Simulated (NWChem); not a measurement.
# TPSSh/6-31++G(d,p) (spherical functions) run of CO (carbon monoxide)

Aim: the vertical ionisation energy of CO (carbon monoxide) at TPSSh/6-31++G** (spherical functions), from 2 runs. 

The calculation is run with NWChem 7.3.0.

3 further runs of the same task are left out: 3 set aside as unsound or not needed.

**Experimental background.**

NIST CCCBDB quotes, for the gas: vertical ionisation energy 14.01 eV.

The results are compared with them further down.

**1. The structure to begin with**

The species is CO (2 atoms), meant as a singlet with charge 0. SMILES: `[C-]#[O+]`. Geometry: relaxed at PBE0-D4/def2-TZVP.

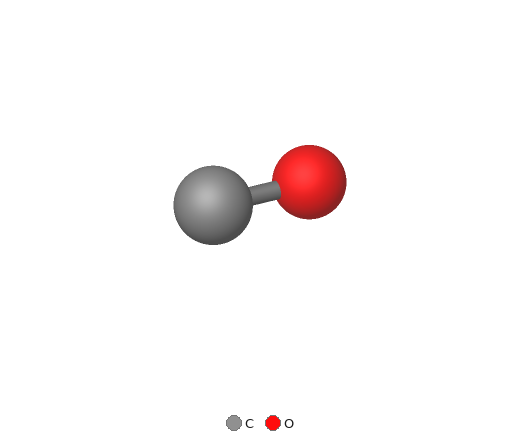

Viewed from a chosen angle; carbon grey, oxygen red.

**2. A single-point energy at TPSSh/6-31++G(d,p) (spherical functions)**

job.nw reads:

```
echo
start job
memory total 2200 mb

geometry units atomic noautosym nocenter noautoz
  C   0.90687957 -0.29309652  0.46714030
  O  -0.90687957  0.29309652 -0.46714030
end

basis spherical bse
  * library 6-31++G**
end

dft
  xc xctpssh
  grid fine
  convergence energy 1e-08
  iterations 100
  mulliken
  print low
end

task dft energy
```

The run is started by

```sh
$ nwchem job.nw > job.out
```

What it wrote:

```text
============================== echo of input deck ==============================
echo
start job
memory total 2200 mb

geometry units atomic noautosym nocenter noautoz
  C   0.90687957 -0.29309652  0.46714030
  O  -0.90687957  0.29309652 -0.46714030
end

basis spherical bse
  * library 6-31++G**
end

dft
  xc xctpssh
  grid fine
  convergence energy 1e-08
  iterations 100
  mulliken
  print low
end

task dft energy
================================================================================

             Northwest Computational Chemistry Package (NWChem) 7.3.0
             --------------------------------------------------------

           Job information
           ---------------

    nwchem branch   = 7.3.0
    use scalapack   = T
    input           = job.nw
    prefix          = job.
    data base       = ./job.db
    status          = startup
    nproc           =        1

           Memory information
           ------------------

    heap     =     72089600 doubles =      550.0 Mbytes
    stack    =     72089597 doubles =      550.0 Mbytes
    global   =    144179200 doubles =     1100.0 Mbytes (distinct from heap & stack)
    total    =    288358397 doubles =     2200.0 Mbytes
    verify   = yes
    hardfail = no

           Directory information
           ---------------------

  0 permanent = .
  0 scratch   = .

                                NWChem Input Module
                                -------------------

                             Geometry "geometry" -> ""
                             -------------------------

 Output coordinates in a.u. (scale by  1.000000000 to convert to a.u.)

  No.       Tag          Charge          X              Y              Z
 ---- ---------------- ---------- -------------- -------------- --------------
    1 C                    6.0000     0.90687957    -0.29309652     0.46714030
    2 O                    8.0000    -0.90687957     0.29309652    -0.46714030

      Atomic Mass
      -----------

      C                 12.000000
      O                 15.994910

 Effective nuclear repulsion energy (a.u.)      22.6117832450

            Nuclear Dipole moment (a.u.)
            ----------------------------
        X                 Y               Z
 ---------------- ---------------- ----------------
    -1.8137591400     0.5861930400    -0.9342806000

            XYZ format geometry
            -------------------
     2
 geometry
 C                     0.47990004    -0.15510001     0.24720002
 O                    -0.47990004     0.15510001    -0.24720002

 ==============================================================================
                                internuclear distances
 ------------------------------------------------------------------------------
       center one      |      center two      | atomic units |       a.u.
 ------------------------------------------------------------------------------
    2 O                |   1 C                |     2.12279  |     2.12279
 ------------------------------------------------------------------------------
                         number of included internuclear distances:          1
 ==============================================================================

 Summary of "ao basis" -> "" (spherical)
 ------------------------------------------------------------------------------
       Tag                 Description            Shells   Functions and Types
 ---------------- ------------------------------  ------  ---------------------
 *                         6-31++G**                  on all atoms

                                 NWChem DFT Module
                                 -----------------

                      Basis "ao basis" -> "ao basis" (spherical)
                      -----
  [basis functions not shown]

 Summary of "ao basis" -> "ao basis" (spherical)
 ------------------------------------------------------------------------------
       Tag                 Description            Shells   Functions and Types
 ---------------- ------------------------------  ------  ---------------------
 C                         6-31++G**                 8       18   4s3p1d
 O                         6-31++G**                 8       18   4s3p1d

  Caching 1-el integrals
   Time after variat. SCF:      0.1

     ---------------------------------------------
      Total Density - Mulliken Population Analysis
     ---------------------------------------------

    Atom       Charge   Shell Charges
 -----------   ------   -------------------------------------------------------
    1 C    6     5.53   2.00  0.82  1.23  0.93  0.35  0.10  0.04  0.07
    2 O    8     8.47   2.00  0.97  2.99  0.87  1.59 -0.02  0.04  0.02
   Time prior to 1st pass:      0.1

           Memory utilization after 1st SCF pass:
           Heap Space remaining (MW):       38.15            38152312
          Stack Space remaining (MW):       72.09            72089292

   convergence    iter        energy       DeltaE   RMS-Dens  Diis-err    time
 ---------------- ----- ----------------- --------- --------- ---------  ------
 d= 0,ls=0.0,diis     1   -113.2651337219 -1.36D+02  2.73D-02  3.83D-01     0.2
 d= 0,ls=0.0,diis     2   -113.0430921887  2.22D-01  1.76D-02  2.77D+00     0.3
 d= 0,ls=0.0,diis     3   -113.3126303401 -2.70D-01  1.72D-03  9.06D-03     0.4
 d= 0,ls=0.0,diis     4   -113.3135822224 -9.52D-04  3.84D-04  6.30D-04     0.5
 d= 0,ls=0.0,diis     5   -113.3136564809 -7.43D-05  2.61D-05  1.91D-06     0.6
 d= 0,ls=0.0,diis     6   -113.3136566681 -1.87D-07  3.17D-06  3.89D-08     0.8
 d= 0,ls=0.0,diis     7   -113.3136566726 -4.43D-09  4.70D-07  3.79D-10     0.9

         Total DFT energy =     -113.313656672566
      One electron energy =     -198.382355081294
           Coulomb energy =       76.348968469915
    Exchange-Corr. energy =      -13.892053306211
 Nuclear repulsion energy =       22.611783245025

 Numeric. integr. density =       14.000000018563

     Total iterative time =      0.8s

     ---------------------------------------------
      Total Density - Mulliken Population Analysis
     ---------------------------------------------

    Atom       Charge   Shell Charges
 -----------   ------   -------------------------------------------------------
    1 C    6     5.89   2.00  0.81  1.59  0.91  0.36  0.11  0.04  0.07
    2 O    8     8.11   2.00  0.95  2.85  0.90  1.36 -0.02  0.03  0.03

     -------------------------------------------
      Total Density - Lowdin Population Analysis
     -------------------------------------------

    Atom       Charge   Shell Charges
 -----------   ------   -------------------------------------------------------
    1 C    6     5.79   1.99  0.67  1.47  0.57  0.72  0.16  0.06  0.15
    2 O    8     8.21   1.99  0.84  2.67  0.61  1.52  0.21  0.31  0.06

 Task  times  cpu:        0.9s     wall:        0.9s
 Total times  cpu:        0.9s     wall:        0.9s
```

It took 1.4 s on 1 thread of Intel Xeon Platinum 8488C (Sapphire Rapids), shared host; peak memory 0.11 GiB.

**3. The doublet cation, same level**

co.nw reads:

```
start co
memory total 2200 mb
charge 1

geometry noautosym nocenter noautoz
C     0.479900   -0.155100    0.247200
O    -0.479900    0.155100   -0.247200
end

basis spherical bse
* library 6-31++G**
end

dft
xc xctpssh
mult 2
grid fine
convergence energy 1e-08
iterations 100
mulliken
noprint "final vectors analysis"
end

task dft
```

The run is started by

```sh
$ nwchem co.nw > co.out
```

What it wrote:

```text
[...]
          Wavefunction type:  spin polarized.
          No. of atoms     :     2
          No. of electrons :    13
[...]
          Charge           :     1
          Spin multiplicity:     2
[...]
          AO basis - number of functions:    36
[...]
              XC Information
              --------------
                  TPSS hybrid Method XC Functional
                     Hartree-Fock (Exact) Exchange  0.100
                  TPSS metaGGA Exchange Functional  0.900
             TPSS03 metaGGA Correlation Functional  1.000
[...]
 d= 0,ls=0.0,diis     1   -112.4395573277 -1.35D+02  4.04D-02  8.86D-01     0.3
[...]
 d= 0,ls=0.0,diis    12   -112.8012791087 -1.29D-10  4.97D-08  7.44D-12     2.2
[...]
         Total DFT energy =     -112.801279108719
      One electron energy =     -192.619146909146
           Coulomb energy =       70.739144458550
    Exchange-Corr. energy =      -13.533061589178
 Nuclear repulsion energy =       22.611784931054
[...]
      Total Density - Mulliken Population Analysis
     ---------------------------------------------
    Atom       Charge   Shell Charges
 -----------   ------   -------------------------------------------------------
    1 C    6     5.25   2.00  0.77  1.62  0.48  0.28  0.02  0.02  0.06
    2 O    8     7.75   2.00  1.00  2.75  0.89  1.18 -0.06 -0.04  0.04
[...]
      <S2> =      0.7701 (Exact =     0.7500)
[...]
```

Run time: 2.8 s. Hardware: 1 thread of Intel Xeon Platinum 8488C (Sapphire Rapids), shared host; peak memory 0.1 GiB.

**4. What came out**

At TPSSh/6-31++G** (spherical functions):

| quantity | value |
| --- | --- |
| singlet CO: total energy | -113.31366 Eh |
| doublet cation: total energy | -112.80128 Eh |
| doublet cation: ⟨S²⟩ | 0.770 |
| vertical ionisation energy (to the doublet cation) | 13.943 eV |

In words: The vertical ionisation energy comes to 13.94 eV (322 kcal/mol). The measured vertical value is 14.01 eV (NIST CCCBDB): this level is 0.07 eV (0.5 %) too low.
